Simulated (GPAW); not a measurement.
# Energy loss in Nb₃Si at growing momentum

Nb₃Si, cubic, space group Pm3̄m (No. 221); a = 4.220 Å. GPAW computed the loss function with PBE in the random-phase approximation, with local fields, on 8 × 8 × 8 k-points and with Lorentzian lines of 0.20 eV full width. Each curve belongs to one momentum that the fast electron hands over, and is widened by a Gaussian of 0.8 eV, much as a spectrometer would do.

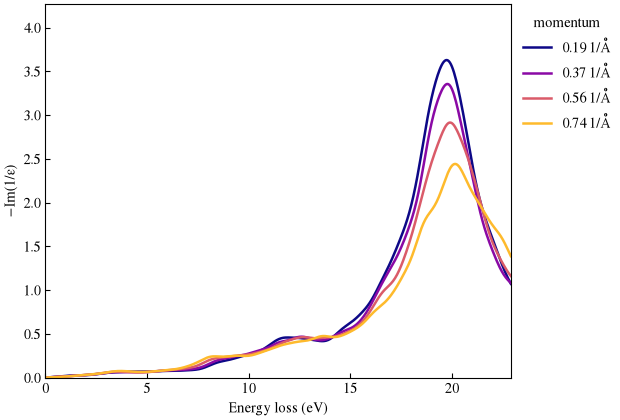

| momentum (1/Å) | highest point (eV) | its height |
| --- | --- | --- |
| 0.19 | 19.8 | 3.63 |
| 0.37 | 19.8 | 3.36 |
| 0.56 | 19.9 | 2.92 |
| 0.74 | 20.2 | 2.44 |

The highest point hardly moves, staying within 0.4 eV, while its height goes from 3.63 to 2.44. The momentum points along a cube edge.

Small ripples in the curves can come from the mesh.

Measured cost of this study's runs, whether or not they are used above (GPAW, PBE, Nb3Si, 4 atoms, cutoff 450 eV), all on 1 thread of Arm Neoverse V2, shared host:

| run | k-mesh | local-field cutoff | wall time |
| --- | --- | --- | --- |
| SCF | 5×5×5 | – | 9.1 s |
| states at fixed density | 8×8×8 | – | 73 s |
| loss spectrum | 8×8×8 | 30 eV | 66 s |

Each time is that of one step. Some steps read the files of earlier runs, which need not all be listed here.
